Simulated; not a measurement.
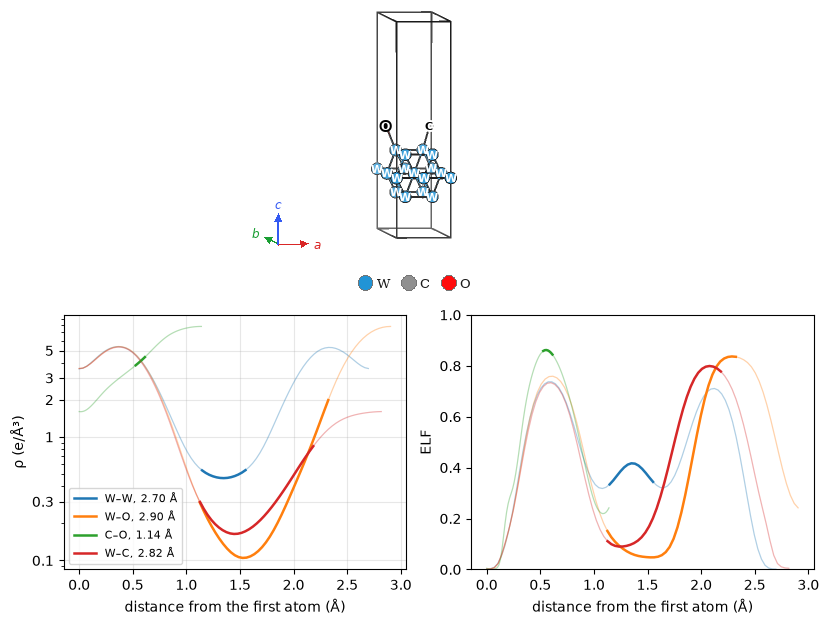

Figure 1: W₁₂CO (slab). Valence pseudo-density and ELF along straight lines between neighbouring atoms. Thin, pale parts lie inside the atomic spheres. The structure is drawn too.

Not relaxed (largest force 1.7 eV/Å).

Computed with DFT PBE, scalar-relativistic, plane waves, PAW.

Core electrons are frozen (PAW), and the valence fields are smoothed inside the atomic spheres.

What can be read from the curves?

Answer. W–W (2.70 Å): the density is about 0.46 e/Å³ at the midpoint; the ELF is about 0.40 at the midpoint.
W–O (2.90 Å): ρ at the midpoint is about 0.11 e/Å³; the ELF is about 0.05 at the midpoint (no shared electron pair shows on this line).
C–O (1.14 Å): ρ at the midpoint is about 4.1 e/Å³; the ELF peaks at about 0.85 between the atoms.
W–C (2.82 Å): ρ at the midpoint is about 0.17 e/Å³; the ELF peaks at about 0.80 in the valence shell of C, 0.7 Å from its nucleus, and drops to about 0.10 between the two atoms.

Time and hardware: the PBE single point behind this (14 atoms in its input) took 37 s (wall time) on 4 threads of Arm Neoverse V1, with a peak memory of 1.9 GiB. The host was shared, so the time is rough. The program was a development build.
